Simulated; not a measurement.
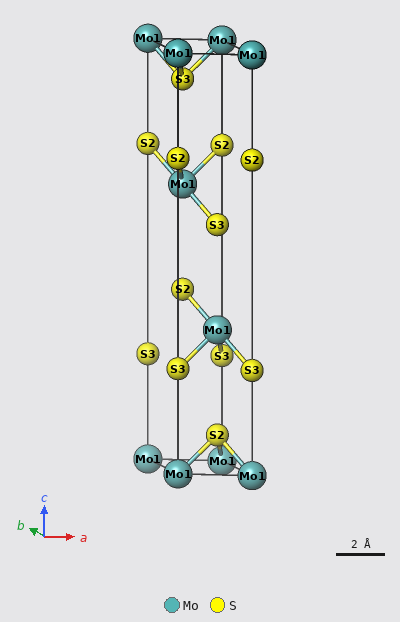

Fig. 1: The structure as given in the input (ball-and-stick view of the cell 3 times as large as that of the calculation, set on its symmetry axes, seen slightly off an axis; atoms are numbered from 1 in the order of the input). An atom can appear more than once, as a periodic image.

Single-point calculation, with input and output: MoS2 (part 1 of 3)

System: MoS2 (R-3m, 3 atoms in the cell).
Method: DFT PBEsol+U, scalar-relativistic, plane waves, PAW, Ueff = 6 eV on Mo atom 1 d, spin-polarised.

The structure derives from an entry of the Crystallography Open Database. It belongs to a series of runs on one base structure; here: natural orbitals of the symmetric run, filled by rank. Figures and captions count atoms from 1; the log counts them from 0 in places.

## Input file
```yaml
crystal:
  lattice:
    - [1.58550029, 0.91538902, 6.11499825]
    - [-1.58550029, 0.91538902, 6.11499825]
    - [0.0, -1.83077804, 6.11499825]
  atoms:
    - { symbol: Mo, position: [0.0, 0.0, 0.0], spin: 2.0 }
    - { symbol: S, position: [0.75, 0.75, 0.75] }
    - { symbol: S, position: [0.25, 0.25, 0.25] }
basis:
  ecutwfc: 420
  ecutrho_ratio: 4
kpoints:
  mp_grid: { grid: [7, 7, 7] }
hamiltonian:
  xc: pbesol
  hubbard:
    sites:
      - { site: 0, l: d, u_eff: 6.0, starting_ns: [{ spin: up, occupation_matrix: s0up }, { spin: down, occupation_matrix: s0down }] }
    occupation_matrices:
      s0up:
        matrix:
          - [0.02, 0.0, 0.0, 0.0, 0.0]
          - [0.0, 0.25091, 0.0, 0.0, 0.40749]
          - [0.0, 0.0, 0.25162, 0.40791, 0.0]
          - [0.0, 0.0, 0.40791, 0.73838, 0.0]
          - [0.0, 0.40749, 0.0, 0.0, 0.73909]
      s0down:
        matrix:
          - [0.02, 0.0, 0.0, 0.0, 0.0]
          - [0.0, 0.02, 0.0, 0.0, 0.0]
          - [0.0, 0.0, 0.02, 0.0, 0.0]
          - [0.0, 0.0, 0.0, 0.02, 0.0]
          - [0.0, 0.0, 0.0, 0.0, 0.02]
    ns_hold: { iters: 10 }
scf:
  occupations: { method: gaussian, width: 0.05 }
  lower_state_search: "off"
  max_iter: 150
output:
  forces: true
  stress: true
  eigenvalues: true
  populations: true
  hubbard: { sites: [{ site: 0, l: d }] }
  write_density: true
  write_potential: true
  elf: true
  volumetric_format: npy
magnetization:
  spin_polarized: true
```

Command:
```bash
dft run input.yaml --threads 2 --pin off --max-ram 3072MiB --backend cpu --events-out ev --progress --plain --runs-dir out
```

## Log
```
Warning: crystal.symmetry: narrowed to the stabiliser of the occupation matrices — unitary ops 12 → 4; lowered by the specified shell (site 0, l: d); largest admitted image defect 2.2e-16, smallest excluded 5.3e-4 — at a rounding scale rather than a splitting's, so precision (not physics) most likely lowered the group: (i) a fixed point transcribed at too few decimals — re-emit the block at full precision (to 7 decimals or more, rounded to nearest) from a symmetrised source (a converged report's `n_mat` / `n_mat_spinor`) (of a frozen-density pass: in the run whose state it reads); (ii) an ideal-frame block (an integer orbital projector, an idealised texture) on a cell whose axes stand turned off the Cartesian frame, by the skew part of `crystal.lattice` components quoted to fewer than ~8 significant digits (a pasted vc-relax cell, a converted CIF) or by a rigid turn of the whole cell — no re-emission of the block helps: idealise the lattice (type its vectors, and each `position_ang` with them, on the ideal axes at full precision, or, with the positions in fractional coordinates, give it by lengths and angles where the standard orientation, in which the cell is then laid, is the block's frame; more digits alone cure only the first) (of a frozen-density pass: in the run whose state it reads); (iii) or the lowering is deliberate and this small, and then it is physics — the group the occupation matrices admit
basis.fft_grid_basis auto: the FFT boxes are laid along the combinations [[1, -1, 0], [0, 1, 0], [0, -1, 1]] of the cell's own vectors, 3.171, 6.383 and 3.171 Å long. The dense box has 24×45×24 points. Along the cell's own vectors, as sized, it would have 45×45×45, 3.52 times as many. Of the 12 symmetry operations that the crystal satisfies within crystal.symmetry.tolerance (time reversal apart; of a slab, those that keep its plane) the dense box along the cell's own vectors carries 12, and the one as laid loses 8 of those. basis.fft_grid_basis: typed keeps the cell's own vectors: state it where this run's energies or levels are differenced outside the engine with another run's, or held beside a run that keeps those vectors. Those combinations have planes normal to reciprocal vector 3, as the cell's own vectors have. Each planar average written beside output.write_density, output.write_potential has a row for each plane of the box: 24. The volumetric files lie along those combinations, not along the cell's own vectors: a cube or XSF file states them, and fields.json those of NumPy files.
Mo: projections on atomic orbitals take those of the free atom [Ar 3d10] 4s2 4p6 4d5 5s1, of charge +0.00 (hamiltonian.pseudopotentials.projection_atoms); the dataset's partial waves leave at most 6.0e-6 of an orbital's norm unspanned inside its sphere
S: projections on atomic orbitals take those of the free atom [Ne] 3s2 3p4, of charge +0.00 (hamiltonian.pseudopotentials.projection_atoms); the dataset's partial waves leave at most 1.6e-7 of an orbital's norm unspanned inside its sphere
Engine: dft, aarch64-unknown-linux-gnu
Pseudopotentials: kind: paw
Pseudopotential: Mo, paw, valence charge 14, recommended cutoff 420 eV (normal), Mo.paw
Pseudopotential: S, paw, valence charge 6, recommended cutoff 420 eV (normal), S.paw
Functional definition: PBEsol
  exchange = pbesol_x
  correlation = pbesol_c
Crystal: 3 atoms, lattice volume = 53.250 Å³
Basis set: ecut = 420 eV, 1023 PW (Γ), FFT grids on a1−a2, a2, −a2+a3, exchange–correlation on 48×90×48 points (8 copies of the dense FFT grid, shifted against one another)
Bands: 18, of which v1, the nominal top of the filled ones, is band 13 counted from 1 (12 counted from 0)
Symmetry: 4 space group operations
k-points: 100 of 343
Non-local potential: Mo, projectors of the file, l = 0: 3, l = 1: 2, l = 2: 2, l = 3: 1
Non-local potential: S, projectors of the file, l = 0: 2, l = 1: 2, l = 2: 2
PAW form: soft (Blöchl's): semilocal exchange-correlation on the pseudo side does not see the compensation charge
PAW frozen core: Mo, regenerated for the run's functional, and the local potential with it (the file was generated under x = pbe(κ = 0.804, μ = 0.2195149727645171), c = pbe(β = 0.06672455060314922))
PAW frozen core: S, regenerated for the run's functional, and the local potential with it (the file was generated under x = pbe(κ = 0.804, μ = 0.2195149727645171), c = pbe(β = 0.06672455060314922))
PAW one-centre angular grid: Mo, 590 points (default); XC on 64 Gauss nodes
PAW one-centre angular grid: S, 110 points (default); XC on 64 Gauss nodes
Initial density: superposition of atomic densities (chi_scale 0.1, normalization cell)
Starting moments: Σ|m| = 2 μB on 1 of 3 sites
Initial wavefunctions: pseudopotential atomic-orbital guess
Functional: x = pbesol(κ = 0.804, μ = 0.12345679012345678), c = pbesol(β = 0.046)
```

The run behind this (3 atoms in its input) needed 1.8 min on 2 threads of Arm Neoverse N1, with a peak memory of 0.7 GiB. The host was shared with other jobs. The program was a development build.
